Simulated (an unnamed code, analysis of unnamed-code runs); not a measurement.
# Li2O (Fm-3m): the host for defect calculations, part 2 of 2

Aim: the runs on the perfect crystal Li2O (Fm-3m) that a defect calculation needs first.

unnamed code; plane-wave PAW DFT, PBEsol; relaxation of the host's cell and atoms (the session's first sound run).

So far. Step 2 (Host cell relaxation): Little changed from the start: no atom moved by 0.005 Å and no cell edge by 0.1 %.

## (6) Defect free supercell relaxed from displaced atoms

This step: plane-wave PAW DFT, PBEsol; relaxation of the defect-free supercell from random displacements, a test of the host's stability (unnamed code).

Input file pristine.rattled/input.yaml:

```yaml
crystal:
  lattice:
    - [9.1597744, 0.0, 0.0]
    - [0.0, 9.1597744, 0.0]
    - [0.0, 0.0, 9.1597744]
  atoms:
    - { symbol: Li, position: [0.125, 0.125, 0.375] }
    - { symbol: Li, position: [0.125, 0.375, 0.125] }
    - { symbol: Li, position: [0.375, 0.125, 0.125] }
    - { symbol: Li, position: [0.375, 0.375, 0.375] }
    - { symbol: Li, position: [0.125, 0.125, 0.125] }
    - { symbol: Li, position: [0.125, 0.375, 0.375] }
    - { symbol: Li, position: [0.375, 0.125, 0.375] }
    - { symbol: Li, position: [0.375, 0.375, 0.125] }
    - { symbol: O, position: [0.0, 0.0, 0.0] }
    - { symbol: O, position: [0.0, 0.25, 0.25] }
    - { symbol: O, position: [0.25, 0.0, 0.25] }
    - { symbol: O, position: [0.25, 0.25, 0.0] }
    - { symbol: Li, position: [0.125, 0.125, 0.875] }
    - { symbol: Li, position: [0.125, 0.375, 0.625] }
    - { symbol: Li, position: [0.375, 0.125, 0.625] }
    - { symbol: Li, position: [0.375, 0.375, 0.875] }
    - { symbol: Li, position: [0.125, 0.125, 0.625] }
    - { symbol: Li, position: [0.125, 0.375, 0.875] }
    - { symbol: Li, position: [0.375, 0.125, 0.875] }
    - { symbol: Li, position: [0.375, 0.375, 0.625] }
    - { symbol: O, position: [0.0, 0.0, 0.5] }
    - { symbol: O, position: [0.0, 0.25, 0.75] }
    - { symbol: O, position: [0.25, 0.0, 0.75] }
    - { symbol: O, position: [0.25, 0.25, 0.5] }
    - { symbol: Li, position: [0.125, 0.625, 0.375] }
    - { symbol: Li, position: [0.125, 0.875, 0.125] }
    - { symbol: Li, position: [0.375, 0.625, 0.125] }
    - { symbol: Li, position: [0.375, 0.875, 0.375] }
    - { symbol: Li, position: [0.125, 0.625, 0.125] }
    - { symbol: Li, position: [0.125, 0.875, 0.375] }
[... 60 atom lines left out ...]
    - { symbol: Li, position: [0.875, 0.625, 0.875] }
    - { symbol: Li, position: [0.875, 0.875, 0.625] }
    - { symbol: O, position: [0.5, 0.5, 0.5] }
    - { symbol: O, position: [0.5, 0.75, 0.75] }
    - { symbol: O, position: [0.75, 0.5, 0.75] }
    - { symbol: O, position: [0.75, 0.75, 0.5] }
basis:
  ecutwfc: 420
  xc_grid: 2
hamiltonian:
  xc: pbesol
kpoints:
  mp_grid: { grid: [1, 1, 1] }
scf:
  occupations: { method: fermi_dirac, width: 0.01 }
  max_iter: 80
output:
  forces: true
relax:
  f_tol: 0.01
  max_steps: 120
  random_displacement: { amplitude: 0.08, seed: 57 }
checkpoint:
  write: "../pristine.rattled.run"
  compress: false
  write_wavefunctions: false
  write_every: 100000
```

The run is started by

```sh
$ dft run input.yaml --threads 4 --pin off --max-ram 7536MiB --backend cpu --events-out ev --progress --plain --runs-dir out
```

Numbers of over 12 decimals in the logs are rounded to 6 here.

Output:

```text
[...]
Crystal: 96 atoms, lattice volume = 768.519 Å³
Basis set: ecut = 420 eV, 15155 PW (Γ), exchange–correlation on 128×128×128 points (8 copies of the dense FFT grid, shifted against one another)
Bands: 288, of which v1, the nominal top of the filled ones, is band 192 counted from 1 (191 counted from 0)
Symmetry: 1 space group operations
k-points: 1
[...]
SCF iter   1: F=—  HF=-31034.125768 eV  |F-HF|=—  |Δ(HF+E_count)|=         —  Δρ=1.33e-2  dr2=1.15e0  ethr=1.77e-3  ⟨swp⟩=6.0  Hψ=1284  notcnv=0  defer=42
[...]
SCF iter   6: F=-31033.792581 eV  HF=-31033.792581 eV  |F-HF|=1.92e-8  |Δ(HF+E_count)|=   7.91e-7  Δρ=1.02e-5  dr2=8.70e-7  ethr=6.51e-10  ⟨swp⟩=3.0  Hψ=676  notcnv=0
SCF 1 converged in 6 iterations: F = -31033.792581 eV  dr2 = 8.70e-7
[...]
relax step   1: F+E_penalty+E_count = -31033.79258057 eV  Δ(F+E_penalty+E_count) = +0.000e0 eV  max|allowed force component| = 9.910e-1 eV/Å  Δτ_max = 0.0000 Å  (6 SCF iters, dr2 threshold 2.50e-6 eV, accepted)
[... the SCF cycles and remarks between the steps are left out from here to the last step ...]
relax step   2: F+E_penalty+E_count = -31035.13376876 eV  Δ(F+E_penalty+E_count) = -1.341e0 eV  max|allowed force component| = 6.737e-1 eV/Å  Δτ_max = 0.0593 Å  (6 SCF iters, dr2 threshold 6.14e-5 eV, accepted)
relax step   3: F+E_penalty+E_count = -31035.96500516 eV  Δ(F+E_penalty+E_count) = -8.312e-1 eV  max|allowed force component| = 9.407e-3 eV/Å  Δτ_max = 0.0789 Å  (6 SCF iters, dr2 threshold 2.84e-5 eV, accepted)
[...]
SCF iter   6: F=-31035.965005 eV  HF=-31035.965005 eV  |F-HF|=1.09e-11  |Δ(HF+E_count)|=  2.55e-11  Δρ=1.48e-8  dr2=2.58e-12  ethr=1.00e-12  ⟨swp⟩=1.0  Hψ=488  notcnv=0
SCF 4 converged in 6 iterations: F = -31035.965005 eV  dr2 = 2.58e-12
relax step   4: F+E_penalty+E_count = -31035.96500536 eV  Δ(F+E_penalty+E_count) = -2.044e-7 eV  max|allowed force component| = 9.377e-3 eV/Å  Δτ_max = 0.0000 Å  (6 SCF iters, accepted)
SCF converged after 6 iterations
Free energy (F): -31035.965005 eV
[...]
Internal energy: -31035.965005 eV  (E = F + TS)
E sigma→0 (E₀):  -31035.965005 eV
Fermi energy:    5.437046 eV
[...]
--- Forces (eV/Å), atoms counted from 1 ---
  atom   1  Li    -0.00375420     0.00353954    -0.00333703
  atom   2  Li    -0.00316691    -0.00264331    -0.00312803
  atom   3  Li     0.00559707     0.00521981    -0.00739369
  atom   4  Li    -0.00393838    -0.00229678     0.00107075
  atom   5  Li     0.00354042    -0.00198233    -0.00343604
  atom   6  Li    -0.00277333     0.00357668    -0.00525453
  atom   7  Li     0.00077095    -0.00022976    -0.00504906
  atom   8  Li    -0.00208577     0.00673714     0.00269274
  atom   9  O     -0.00403141     0.00332829    -0.00209483
  atom  10  O      0.00158422     0.00144998    -0.00105295
  atom  11  O     -0.00295951    -0.00424905    -0.00139052
  atom  12  O      0.00126825     0.00304340     0.00102794
  atom  13  Li     0.00093275    -0.00673901    -0.00318651
  atom  14  Li     0.00038008     0.00264271    -0.00363670
  atom  15  Li     0.00144890     0.00149897    -0.00529058
  atom  16  Li    -0.00124320    -0.00400445     0.00399482
  atom  17  Li     0.00001217    -0.00088805    -0.00347668
  atom  18  Li    -0.00033613    -0.00706364    -0.00533234
  atom  19  Li     0.00178601    -0.00532898    -0.00592933
  atom  20  Li     0.00064103     0.00273536     0.00320986
  atom  21  O     -0.00314348    -0.00220382    -0.00283229
  atom  22  O     -0.00045063    -0.00119811    -0.00255920
  atom  23  O      0.00046196     0.00111112    -0.00043244
  atom  24  O      0.00104628    -0.00159372     0.00333210
  atom  25  Li     0.00656562     0.00339893     0.00248086
  atom  26  Li    -0.00229737    -0.00058657     0.00107930
  atom  27  Li     0.00055265     0.00398197     0.00560578
  atom  28  Li    -0.00424924    -0.00111815     0.00122580
  atom  29  Li    -0.00150877    -0.00170538     0.00215629
  atom  30  Li    -0.00364105     0.00045341     0.00244618
  atom  31  Li     0.00830339     0.00002893     0.00526161
  atom  32  Li     0.00024714     0.00390003     0.00005190
  atom  33  O      0.00243730     0.00132803     0.00437083
  atom  34  O     -0.00082408    -0.00044922     0.00126317
  atom  35  O      0.00130758    -0.00112317     0.00230772
  atom  36  O     -0.00051087     0.00251462    -0.00078232
  atom  37  Li     0.00373969    -0.00917740    -0.00010170
  atom  38  Li    -0.00064507    -0.00196950     0.00189789
  atom  39  Li    -0.00528640    -0.00114361     0.00647085
  atom  40  Li    -0.00557916    -0.00331720    -0.00371835
[...]
atom  85  Li     0.00276497     0.00576249     0.00116834
  atom  86  Li     0.00164005     0.00142267     0.00154150
  atom  87  Li    -0.00479865     0.00241249    -0.00314025
  atom  88  Li    -0.00787262    -0.00052090     0.00214305
  atom  89  Li    -0.00498608     0.00028535     0.00218751
  atom  90  Li    -0.00671736     0.00294236     0.00171688
  atom  91  Li     0.00341519    -0.00011761    -0.00622674
  atom  92  Li     0.00387548     0.00267404    -0.00016893
  atom  93  O      0.00207544     0.00151701     0.00025095
  atom  94  O      0.00043275    -0.00049064    -0.00157819
  atom  95  O      0.00036933    -0.00159285     0.00191363
  atom  96  O     -0.00143166     0.00278604     0.00206110
  max |Σ_I F_I| component: 4.59e-7 eV/Å
--- Relaxed structure (4 steps of the walk, 4 accepted, 0 SCFs on fresh bases) ---
  F+E_penalty+E_count = -31035.96500536 eV   max|allowed force component| = 9.377e-3 eV/Å
  atoms:
    - { symbol: Li, position: [0.124821, 0.124737, 0.375877] }
    - { symbol: Li, position: [0.124739, 0.375097, 0.125884] }
    - { symbol: Li, position: [0.374417, 0.124605, 0.126041] }
    - { symbol: Li, position: [0.374831, 0.374993, 0.375416] }
    - { symbol: Li, position: [0.124469, 0.125085, 0.125883] }
    - { symbol: Li, position: [0.124797, 0.374708, 0.375909] }
    - { symbol: Li, position: [0.374756, 0.124967, 0.375994] }
    - { symbol: Li, position: [0.374754, 0.374562, 0.125402] }
    - { symbol: O, position: [-0.000175, 2.7467993314998644e-5, 0.000666] }
    - { symbol: O, position: [-0.000355, 0.249929, 0.250687] }
    - { symbol: O, position: [0.249763, -5.125154303591736e-5, 0.250736] }
    - { symbol: O, position: [0.249636, 0.250010, 0.000737] }
    - { symbol: Li, position: [0.124642, 0.125421, 0.875883] }
    - { symbol: Li, position: [0.124591, 0.374851, 0.625903] }
    - { symbol: Li, position: [0.374630, 0.124849, 0.625983] }
    - { symbol: Li, position: [0.374730, 0.375213, 0.875374] }
    - { symbol: Li, position: [0.124663, 0.124941, 0.625888] }
    - { symbol: Li, position: [0.124724, 0.375430, 0.875928] }
    - { symbol: Li, position: [0.374591, 0.125231, 0.876020] }
    - { symbol: Li, position: [0.374567, 0.374839, 0.625389] }
    - { symbol: O, position: [-0.000224, -9.231593863604892e-5, 0.500696] }
    - { symbol: O, position: [-0.000322, 0.249979, 0.750738] }
    - { symbol: O, position: [0.249742, 4.2690655391077265e-5, 0.750713] }
    - { symbol: O, position: [0.249683, 0.249902, 0.500694] }
    - { symbol: Li, position: [0.124139, 0.624723, 0.375505] }
    - { symbol: Li, position: [0.124798, 0.875054, 0.125524] }
    - { symbol: Li, position: [0.374753, 0.624604, 0.125191] }
    - { symbol: Li, position: [0.374963, 0.874959, 0.375604] }
    - { symbol: Li, position: [0.124787, 0.625079, 0.125488] }
    - { symbol: Li, position: [0.124962, 0.874784, 0.375507] }
    - { symbol: Li, position: [0.374087, 0.624957, 0.375186] }
    - { symbol: Li, position: [0.374720, 0.874637, 0.125627] }
    - { symbol: O, position: [-0.000364, 0.500060, 0.000597] }
    - { symbol: O, position: [-0.000296, 0.749980, 0.250590] }
    - { symbol: O, position: [0.249602, 0.499888, 0.250489] }
    - { symbol: O, position: [0.249780, 0.750007, 0.000523] }
    - { symbol: Li, position: [0.124512, 0.625465, 0.875552] }
    - { symbol: Li, position: [0.124632, 0.874941, 0.625497] }
    - { symbol: Li, position: [0.375052, 0.624929, 0.625188] }
    - { symbol: Li, position: [0.375141, 0.875196, 0.875694] }
    - { symbol: Li, position: [0.125029, 0.624828, 0.625605] }
    - { symbol: Li, position: [0.125159, 0.875458, 0.875492] }
    - { symbol: Li, position: [0.374592, 0.625218, 0.875230] }
    - { symbol: Li, position: [0.374585, 0.874949, 0.625653] }
    - { symbol: O, position: [-0.000367, 0.499801, 0.500644] }
    - { symbol: O, position: [-0.000232, 0.749976, 0.750619] }
    - { symbol: O, position: [0.249742, 0.500008, 0.750558] }
    - { symbol: O, position: [0.249708, 0.749906, 0.500511] }
    - { symbol: Li, position: [0.624772, 0.124774, 0.375618] }
    - { symbol: Li, position: [0.624717, 0.375068, 0.125549] }
    - { symbol: Li, position: [0.874477, 0.125093, 0.125536] }
    - { symbol: Li, position: [0.874756, 0.374933, 0.375467] }
    - { symbol: Li, position: [0.624405, 0.125028, 0.125578] }
    - { symbol: Li, position: [0.624805, 0.374805, 0.375528] }
    - { symbol: Li, position: [0.874780, 0.124969, 0.375576] }
    - { symbol: Li, position: [0.874695, 0.375046, 0.125446] }
    - { symbol: O, position: [0.499669, -9.840260040873626e-5, 0.000623] }
    - { symbol: O, position: [0.499681, 0.249869, 0.250634] }
    - { symbol: O, position: [0.749707, -7.85675169977071e-5, 0.250572] }
    - { symbol: O, position: [0.749649, 0.249895, 0.000556] }
[...]
- { symbol: O, position: [0.499714, -0.000177, 0.500611] }
    - { symbol: O, position: [0.499621, 0.249837, 0.750603] }
    - { symbol: O, position: [0.749718, -0.000190, 0.750606] }
    - { symbol: O, position: [0.749654, 0.249791, 0.500607] }
[...]
- { symbol: Li, position: [0.624790, 0.625075, 0.125565] }
    - { symbol: Li, position: [0.624926, 0.874802, 0.375402] }
    - { symbol: Li, position: [0.874105, 0.624987, 0.375788] }
    - { symbol: Li, position: [0.874803, 0.875133, 0.125556] }
    - { symbol: O, position: [0.499729, 0.499878, 0.000493] }
    - { symbol: O, position: [0.499609, 0.749875, 0.250451] }
    - { symbol: O, position: [0.749597, 0.499953, 0.250588] }
    - { symbol: O, position: [0.749785, 0.749972, 0.000573] }
    - { symbol: Li, position: [0.624543, 0.624566, 0.875498] }
    - { symbol: Li, position: [0.624572, 0.874794, 0.625449] }
    - { symbol: Li, position: [0.875048, 0.624705, 0.625802] }
    - { symbol: Li, position: [0.875195, 0.874927, 0.875565] }
    - { symbol: Li, position: [0.625051, 0.624815, 0.625468] }
    - { symbol: Li, position: [0.625158, 0.874611, 0.875459] }
    - { symbol: Li, position: [0.874491, 0.624937, 0.875861] }
    - { symbol: Li, position: [0.874549, 0.874706, 0.625613] }
    - { symbol: O, position: [0.499609, 0.499845, 0.500448] }
    - { symbol: O, position: [0.499794, 0.749896, 0.750507] }
    - { symbol: O, position: [0.749680, 0.499825, 0.750537] }
    - { symbol: O, position: [0.749695, 0.749813, 0.500535] }
```

Wall time 18 s (4 threads of Arm Neoverse V1, shared host); peak memory 0.94 GiB; 66 s of CPU time.

Step by step:

```tsv
step	energy less that of the first step (eV)	largest force component (eV/Å)
1	0.0000	0.9910
2	-1.3412	0.6737
3	-2.1724	0.0094
4	-2.1724	0.0094
```

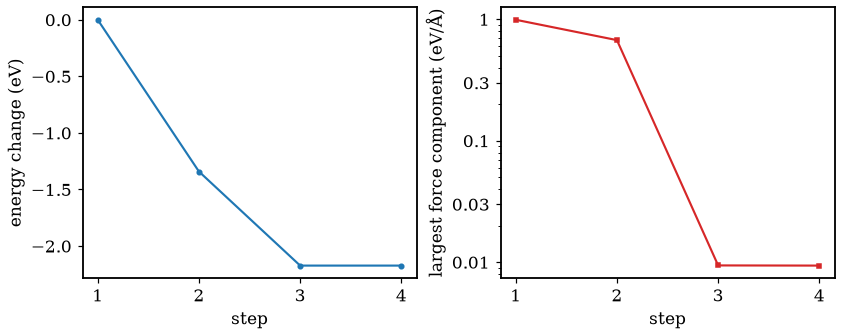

Energy and largest force along the relaxation.

The relaxation ends 23 meV an atom lower than the displaced start, with a largest force component of 0.0094 eV/Å.

## (7) Results

```
primitive cell vectors, lengths                                      : 3.238, 3.238, 3.238 Å
supercell relaxed in its symmetry less the displaced and relaxed one : -0.001 eV
energy an atom at the zone centre alone less that on the dense mesh  : 0.002 eV
```

What this shows: Step 6: The energy fell by 2.172 eV from the randomly displaced start; against the sites as typed, Li31 ends farthest off, by 0.01 Å, once the mean shift is taken out. The displaced cell ends within 0.01 eV of the symmetric one relaxed in its symmetry, so no lower structure shows in this supercell. All at zero temperature.

[Logs are printed without paths, hosts, clocks, repeated set-up lines and the standing remarks that a program may print on its own settings, such as how far it seeks lower states.]

[Hosts, paths, dates, database ids (printed as entryN), source tags and the programs' standing remarks are cut or masked in the printed files.]

[Runs of the host that timed out are not shown.]

[For some hosts the program warned that the k-mesh of the response run may be too coarse for force constants and the static dielectric constant; such warnings are not always shown.]
